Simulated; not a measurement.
# Single-point calculation of Zr8SeO15 (charge −1) (part 1 of 2)

Zr8SeO15 (defect cell, 24 atoms in the cell, total charge −1), computed with DFT, PBE, plane waves, PAW, spin-polarised.

The structure derives from a Materials Project entry. Figures and captions count atoms from 1; the log counts them from 0 in places.

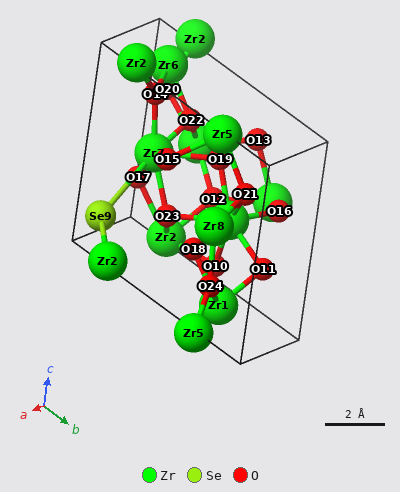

Fig. 1: The structure (ball-and-stick view of the cell of the calculation, seen slightly off an axis; atoms are numbered from 1 in the order of the input). An atom can appear more than once, as a periodic image.

**The input**
```yaml
crystal:
  lattice:
    - [0.0, -5.0980965452, 5.1279674097]
    - [0.0, -5.0980965452, -5.1279674097]
    - [5.323793471, 5.0980965452, 0.0]
  atoms:
    - { symbol: Zr, position: [0.5333144146, 0.6991660241, 0.0528280894], spin: 0.167 }
    - { symbol: Zr, position: [0.0073034318, 0.2091044479, 0.0285890119] }
    - { symbol: Zr, position: [0.0407471235, 0.3153695751, 0.5685578257], spin: 0.167 }
    - { symbol: Zr, position: [0.4685463872, 0.6723363204, 0.4567536982] }
    - { symbol: Zr, position: [0.9522544824, 0.7105707949, 0.9721970979] }
    - { symbol: Zr, position: [0.4318879194, 0.2113542314, 0.9504281755], spin: 0.167 }
    - { symbol: Zr, position: [0.4975342901, 0.2226825587, 0.5218544709], spin: 0.167 }
    - { symbol: Zr, position: [1.0103895615, 0.7552524126, 0.543245825] }
    - { symbol: Se, position: [0.7125778872, 0.0483505345, 0.1217756257], spin: 0.167 }
    - { symbol: O, position: [0.1605260232, 0.5384176556, 0.1074017894] }
    - { symbol: O, position: [0.525106929, 0.905987898, 0.3628086481], spin: 0.167 }
    - { symbol: O, position: [0.0708063993, 0.4490340112, 0.3800017282] }
    - { symbol: O, position: [0.1802703454, 0.6740228284, 0.8301898631] }
    - { symbol: O, position: [0.7045178959, 0.2432999173, 0.8570136963] }
    - { symbol: O, position: [0.8064135543, 0.3879630388, 0.6286198041] }
    - { symbol: O, position: [0.3237660573, 0.8864092441, 0.6190505774] }
    - { symbol: O, position: [0.1516502019, 0.0511516901, 0.2500665543] }
    - { symbol: O, position: [0.6371077091, 0.5501557263, 0.2570281366] }
    - { symbol: O, position: [0.5752319961, 0.6026477615, 0.7365781282] }
    - { symbol: O, position: [0.0703037076, 0.1150313204, 0.7260159039] }
    - { symbol: O, position: [0.8491850269, 0.8481317453, 0.7430711349] }
    - { symbol: O, position: [0.370985741, 0.3547622269, 0.7542060435] }
    - { symbol: O, position: [0.3791256035, 0.3057822069, 0.2418430668] }
    - { symbol: O, position: [0.8801783871, 0.7396260401, 0.2169681764] }
  host:
    lattice:
      - [5.323793471, 0.0, 0.0]
      - [0.0, 5.0980965452, 0.0]
      - [0.0, 0.0, 5.1279674097]
    atoms:
      - { symbol: Zr, position: [0.0306040092, 0.7342355012, 0.7499000149] }
      - { symbol: Zr, position: [0.5306040092, 0.2657644988, 0.7499000149] }
      - { symbol: Zr, position: [0.9693959908, 0.2657644988, 0.2499000149] }
      - { symbol: Zr, position: [0.4693959908, 0.7342355012, 0.2499000149] }
      - { symbol: O, position: [0.2260007942, 0.4653950629, 0.5014944497] }
      - { symbol: O, position: [0.364464586, 0.9349556144, 0.6046065254] }
      - { symbol: O, position: [0.864464586, 0.0650443856, 0.6046065254] }
      - { symbol: O, position: [0.7260007942, 0.5346049371, 0.5014944497] }
      - { symbol: O, position: [0.135535414, 0.9349556144, 0.1046065254] }
      - { symbol: O, position: [0.7739992058, 0.5346049371, 0.0014944497] }
      - { symbol: O, position: [0.635535414, 0.0650443856, 0.1046065254] }
      - { symbol: O, position: [0.2739992058, 0.4653950629, 0.0014944497] }
total_charge: -1
basis:
  ecutwfc: 420
  xc_grid: 2
  ecutrho_ratio: 8
kpoints:
  mp_grid: { grid: [2, 2, 2], shift: [0.5, 0.5, 0.5] }
hamiltonian:
  xc: pbe
scf:
  occupations: { method: gaussian, width: 0.01 }
  eigensolver: { kind: davidson }
output:
  forces: true
  eigenvalues: true
magnetization:
  spin_polarized: true
```

Hardware: 4 threads of Arm Neoverse V1, 24 GiB of memory available, shared host.

Command:
```bash
dft run input.yaml --threads 4 --pin off --max-ram 10240MiB --backend cpu --events-out ev --progress --plain --runs-dir out
```

**Output**
```
Engine: dft, aarch64-unknown-linux-gnu
Pseudopotentials: kind: paw
Pseudopotential: Zr, paw, valence charge 12, recommended cutoff 420 eV (normal), Zr.paw
Pseudopotential: Se, paw, valence charge 16, recommended cutoff 420 eV (normal), Se.paw
Pseudopotential: O, paw, valence charge 6, recommended cutoff 420 eV (normal), O.paw
Functional definition: PBE
  parameter kappa = 0.804
  parameter beta = 0.06672455060314922
  exchange = pbe_x(kappa = kappa, mu = beta*pi^2/3)
  correlation = pbe_c(beta = beta)
Crystal: 24 atoms, lattice volume = 278.359 Å³
Basis set: ecut = 420 eV, 5413 PW (Γ), exchange–correlation on 144×144×144 points (8 copies of the dense FFT grid, shifted against one another)
Bands: 127, of which v1, the nominal top of the filled ones, is band 102 counted from 1 (101 counted from 0)
Symmetry: 1 space group operations
Space group: P1 (ITA 1), of the structure as read, at distance tolerance 6.5e-5 Å
Magnetic group: BNS 1.1 (UNI 1), of the structure as read, at distance tolerance 6.5e-5 Å
k-points: 4 of 8 (time reversal used)
Non-local potential: Zr, projectors of the file, l = 0: 3, l = 1: 2, l = 2: 2, l = 3: 2
Non-local potential: Se, projectors of the file, l = 0: 2, l = 1: 2, l = 2: 3, l = 3: 1
Non-local potential: O, projectors of the file, l = 0: 2, l = 1: 2, l = 2: 1
PAW form: soft (Blöchl's): semilocal exchange-correlation on the pseudo side does not see the compensation charge
PAW one-centre angular grid: Zr, 590 points (default); XC on 64 Gauss nodes
PAW one-centre angular grid: Se, 590 points (default); XC on 64 Gauss nodes
PAW one-centre angular grid: O, 110 points (default); XC on 64 Gauss nodes
Initial density: superposition of atomic densities (chi_scale 0.1, normalization cell, long waves kept (reshape's long-wave potential 0.07 eV rms))
Starting moments: Σ|m| = 1.002 μB on 6 of 24 sites
Initial wavefunctions: pseudopotential atomic-orbital guess
Functional: x = pbe(κ = 0.804, μ = 0.2195149727645171), c = pbe(β = 0.06672455060314922)
iter 1 solved again at ethr=3.89e-3 eV; its pass at ethr=1.00e-1 eV (dr2=7.90e0 eV) is discarded
SCF iter   1: F=—  HF=-47471.362212 eV  |F-HF|=—  |Δ(HF+E_count)|=         —  Δρ=2.72e-2 (↑2.71e-2 ↓2.72e-2)  dr2=8.11e0  dr2_m=4.05e-2  M=0.000 μB ∫|m|=0.114 μB  β_m=0.30  ethr=3.89e-3  ⟨swp⟩=3.0  Hψ=5270  notcnv=0
Mixer restart at iter 1: flushing history
preconditioner: auto → Resta (q_TF=auto, 2.588 Å⁻¹)  ε∞=6.2  [insulator: Δε(μ)=0.276 eV  Ē_g=11.106 eV  σ=0.010 eV  W_gap=1.00  n_scr=64 (ndim 8)  ℏωp=25.3 eV  f_vac=0.000  D(μ)=0.00/eV (n_scr^D=0)  ε∞_Penn≈6.2]
spin=Collinear: Resta preconditioning applied to the charge; magnetization (m = ρ↑ − ρ↓) channel mixes plain (no charge-response kernel on spin).
SCF iter   2: F=—  HF=-47471.689695 eV  |F-HF|=—  |Δ(HF+E_count)|=   3.27e-1  Δρ=2.03e-2 (↑1.95e-2 ↓2.03e-2)  dr2=4.02e0  dr2_m=2.06e-2  M=0.000 μB ∫|m|=0.095 μB  β_m=0.62  ethr=3.89e-3  ⟨swp⟩=2.0  Hψ=2032  notcnv=0
iter 3 solved again at ethr=1.78e-4 eV; its pass at ethr=1.98e-3 eV (dr2=3.61e-1 eV) is discarded
SCF iter   3: F=—  HF=-47473.984086 eV  |F-HF|=—  |Δ(HF+E_count)|=    2.29e0  Δρ=5.84e-3 (↑5.84e-3 ↓5.71e-3)  dr2=3.64e-1  dr2_m=5.10e-4  M=0.000 μB ∫|m|=0.027 μB  β_m=0.66  ethr=1.78e-4  ⟨swp⟩=3.2  Hψ=4729  notcnv=0
SCF iter   4: F=—  HF=-47474.127287 eV  |F-HF|=—  |Δ(HF+E_count)|=   1.43e-1  Δρ=2.33e-3 (↑2.32e-3 ↓2.33e-3)  dr2=6.80e-2  dr2_m=3.21e-5  M=0.000 μB ∫|m|=0.009 μB  β_m=0.83  ethr=1.78e-4  ⟨swp⟩=3.2  Hψ=2183  notcnv=0  defer=2
SCF iter   5: F=—  HF=-47474.140455 eV  |F-HF|=—  |Δ(HF+E_count)|=   1.32e-2  Δρ=1.17e-3 (↑1.17e-3 ↓1.16e-3)  dr2=1.37e-2  dr2_m=1.88e-6  M=0.000 μB ∫|m|=0.002 μB  β_m=0.74  ethr=3.35e-5  ⟨swp⟩=6.6  Hψ=2968  notcnv=0  defer=2
SCF iter   6: F=—  HF=-47474.139723 eV  |F-HF|=—  |Δ(HF+E_count)|=   7.31e-4  Δρ=4.51e-4 (↑4.51e-4 ↓4.44e-4)  dr2=2.16e-3  dr2_m=7.27e-7  M=0.000 μB ∫|m|=0.001 μB  β_m=0.85  ethr=6.75e-6  ⟨swp⟩=4.8  Hψ=2789  notcnv=0  defer=2
SCF iter   7: F=—  HF=-47474.141790 eV  |F-HF|=—  |Δ(HF+E_count)|=   2.07e-3  Δρ=1.95e-4 (↑1.93e-4 ↓1.95e-4)  dr2=4.13e-4  dr2_m=4.77e-8  M=0.000 μB ∫|m|=0.000 μB  β_m=0.83  ethr=1.06e-6  ⟨swp⟩=6.2  Hψ=2626  notcnv=0  defer=4
SCF iter   8: F=—  HF=-47474.141951 eV  |F-HF|=—  |Δ(HF+E_count)|=   1.62e-4  Δρ=9.31e-5 (↑9.27e-5 ↓9.31e-5)  dr2=8.28e-5  dr2_m=2.25e-8  M=0.000 μB ∫|m|=0.000 μB  β_m=0.81  ethr=2.03e-7  ⟨swp⟩=4.2  Hψ=2404  notcnv=0  defer=2
SCF iter   9: F=—  HF=-47474.141957 eV  |F-HF|=—  |Δ(HF+E_count)|=   5.97e-6  Δρ=2.69e-5 (↑2.69e-5 ↓2.68e-5)  dr2=8.31e-6  dr2_m=2.78e-9  M=0.000 μB ∫|m|=0.000 μB  β_m=0.90  ethr=4.08e-8  ⟨swp⟩=3.0  Hψ=2286  notcnv=0
SCF iter  10: F=—  HF=-47474.141962 eV  |F-HF|=—  |Δ(HF+E_count)|=   4.36e-6  Δρ=1.61e-5 (↑1.61e-5 ↓1.60e-5)  dr2=2.38e-6  dr2_m=9.90e-11  M=0.000 μB ∫|m|=0.000 μB  β_m=0.81  ethr=4.10e-9  ⟨swp⟩=4.0  Hψ=2307  notcnv=0
SCF iter  11: F=—  HF=-47474.141962 eV  |F-HF|=—  |Δ(HF+E_count)|=   2.16e-7  Δρ=5.42e-6 (↑5.40e-6 ↓5.42e-6)  dr2=2.85e-7  dr2_m=3.37e-11  M=0.000 μB ∫|m|=0.000 μB  β_m=0.82  ethr=1.17e-9  ⟨swp⟩=4.0  Hψ=2256  notcnv=0
SCF iter  12: F=—  HF=-47474.141962 eV  |F-HF|=—  |Δ(HF+E_count)|=   1.23e-7  Δρ=1.62e-6 (↑1.62e-6 ↓1.62e-6)  dr2=3.38e-8  dr2_m=3.37e-12  M=0.000 μB ∫|m|=0.000 μB  β_m=0.91  ethr=1.40e-10  ⟨swp⟩=3.6  Hψ=2197  notcnv=0
SCF iter  13: F=-47474.141962 eV  HF=-47474.141962 eV  |F-HF|=8.05e-9  |Δ(HF+E_count)|=   2.06e-8  Δρ=1.05e-6 (↑1.05e-6 ↓1.05e-6)  dr2=1.10e-8  dr2_m=1.44e-13  M=0.000 μB ∫|m|=0.000 μB  ethr=1.66e-11  ⟨swp⟩=4.0  Hψ=2413  notcnv=0
SCF 1 converged in 13 iterations: F = -47474.141962 eV  dr2 = 1.10e-8
  Residual-converged pass: ⟨swp⟩=2.0  Hψ=1597  notcnv=0  max |occ|·‖R‖ = 5.5e-6 eV (tolerance 6.7e-6 eV)  dr2=1.13e-8  dr2_m=1.52e-13  dr2_onsite=8.48e-10  max |Δocc| = 1.2e-72
  greatest PAW one-centre occupation: 1.000 electrons in one spin orbital (limit 2), on the Se atom at site 8 (counted from 0), in its partial waves of l = 2
```

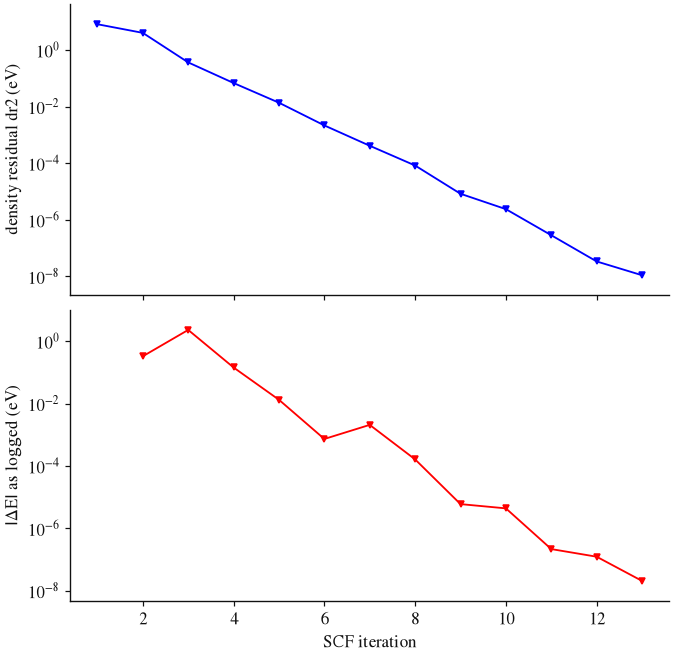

Fig. 2: Convergence of the self-consistent field: density residual dr2 and size of the energy change against the SCF iteration. The residual falls at every step.

```
WARN: the starting moments were not kept: the SCF closed with an absolute magnetisation of 8.3e-7 μB, where they sum to 1.002 μB in size (6 sites). That is at most 0.1 of that sum. Measured as dr2_m measures the in/out step, that magnetisation stands 3.3e-14 eV from none, at or under the dr2_threshold of 1.0e-7 eV: it is no larger than a step whose dr2_m would equal this threshold. The system may hold no moment; this SCF shows only that its start led to no more than that. To try another start: raise the starting moments (crystal.atoms[].spin, magnetization.per_species, magnetization.initial_magnetization, or on a non-collinear deck that types none of these the spinor_matrix: blocks that start its atoms; where the total moment is fixed, keep their sum and leave initial_magnetization as it is; typed ones take the place of any that the run laid by itself, positive ones on a crystal's lanthanoids without a Hubbard term where scf.initial_density.shell_occupations: [] is typed) or, if the notice of its spin-set hold's release reads "site moments contracting" or "site moments show no strong build", lengthen the hold (scf.mixing.spin_hold: { on: { confirm: 4 } }). Each may lead to a state that holds a moment. A second SCF, from the converged charge density, with the starting moments and any scf.initial_density.shell_occupations laid on it anew, would have followed, and was not run: the deck does not ask for one (magnetization.retry_lost_moments is false, the default). To let it run, set magnetization.retry_lost_moments: true and run the deck again, where that key's refused combinations let it; where memory then withholds it, that run's warning says so.
SCF converged after 13 iterations
Magnetization: 0.0000 μB (101.5000 up, 101.5000 down)
Absolute magnetization: 0.0000 μB (∫|ρ↑−ρ↓|, with the PAW one-centre terms)
Spin contamination: 0.0000 ħ² per cell (⟨S²⟩ above its minimum at these occupations)
Per-site moments (μB) at R_I (Å): [(9.476236764552355e-9, 0.8515515197455202), (6.986653290150998e-9, 0.831681886891882), (2.985187351991366e-9, 0.810232389239472), (9.28905236791813e-9, 0.8610942204083271), (1.0642415343515378e-8, 0.8372521623082565), (-5.843032828293714e-9, 0.846192453875286), (3.767992238865996e-9, 0.85271941127586), (3.0602194787871826e-8, 0.8462552405404733), (-4.1035895610190184e-10, 1.0174402835717726), (-1.082211014183265e-8, 0.8730019621676646), (1.23646707551255e-9, 0.8515515197455202), (-1.845067827106711e-8, 0.8631416098320932), (-1.847885407824683e-8, 0.8901824509637918), (-1.3003468234246618e-8, 0.831681886891882), (-6.894942711522023e-9, 0.810232389239472), (-2.0123995009333698e-8, 0.8610942204083271), (-2.472509917173275e-8, 0.8712541948759783), (-4.749291656675056e-8, 0.8730242582542038), (-1.3372058005329028e-8, 0.8818088470372193), (-7.624745748805514e-9, 0.893769882709279), (-3.533008789219087e-8, 0.8941086946665796), (2.1580693022209516e-8, 0.8333148831934635), (-2.4255683746317097e-8, 0.8845024890810596), (-5.891004729640424e-8, 0.8372521623082565)]
Free energy (F): -47474.141962 eV
Harris-Foulkes:  -47474.141962 eV  (|F-HF|=8.05e-9)
```

The run behind this (24 atoms in its input) took 34 s (wall time) on 4 threads of Arm Neoverse V1. The machine was shared with other jobs. The program was a development build.
